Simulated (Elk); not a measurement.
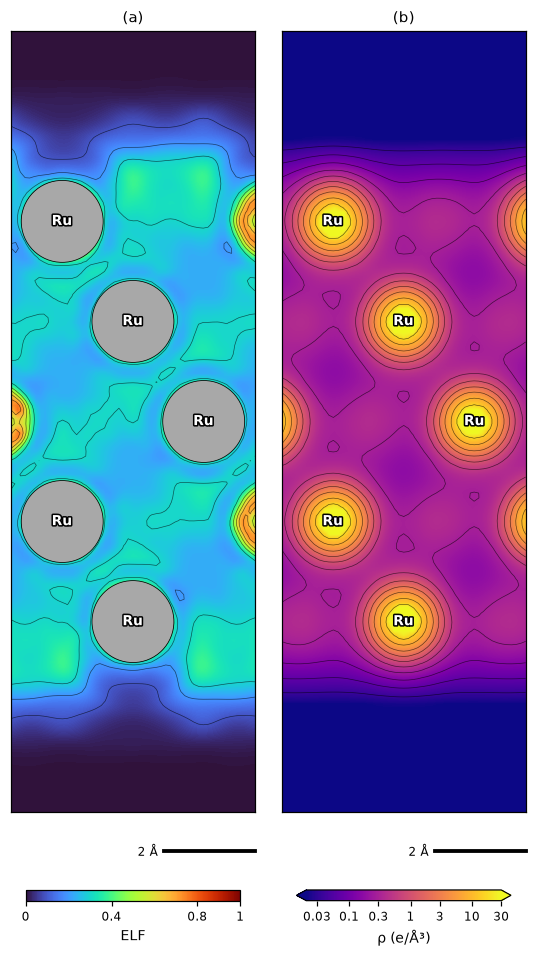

The picture shows: Ru (slab). (a) ELF; (b) electron density on the (110) plane of the calculation cell, a cut from vacuum to vacuum. Grey discs cover the atomic cores in the ELF map.

Not relaxed (largest force 0.9 eV/Å).

All numbers below come from Elk, Kohn-Sham DFT of a periodic cell, PBE, APW+lo.

```
Ru
1.0
     2.70822    0.00000    0.00000
    -1.35411    2.34539    0.00000
     0.00000    0.00000   23.84501
Ru
5
Cartesian
  1.3541 0.7818 7.5000
  0.0000 1.5636 9.7114
  0.0000 0.0000 11.9225
  1.3541 0.7818 14.1337
  0.0000 1.5636 16.3450
```

**What does the map show?**

Atoms in the plane: Ru.
Ru–Ru (2.71 Å): ρ at the midpoint is about 0.39 e/Å³; the ELF is about 0.35 at the midpoint; no localised pair shows between them.
The density dies away to nearly zero in the vacuum.

Run time: the PBE single point behind this (5 atoms in its input) took 39 s (wall time) on 8 threads of Arm Neoverse V2. Command: `OMP_NUM_THREADS=8 elk`. The host was shared with other jobs, which can slow a run.
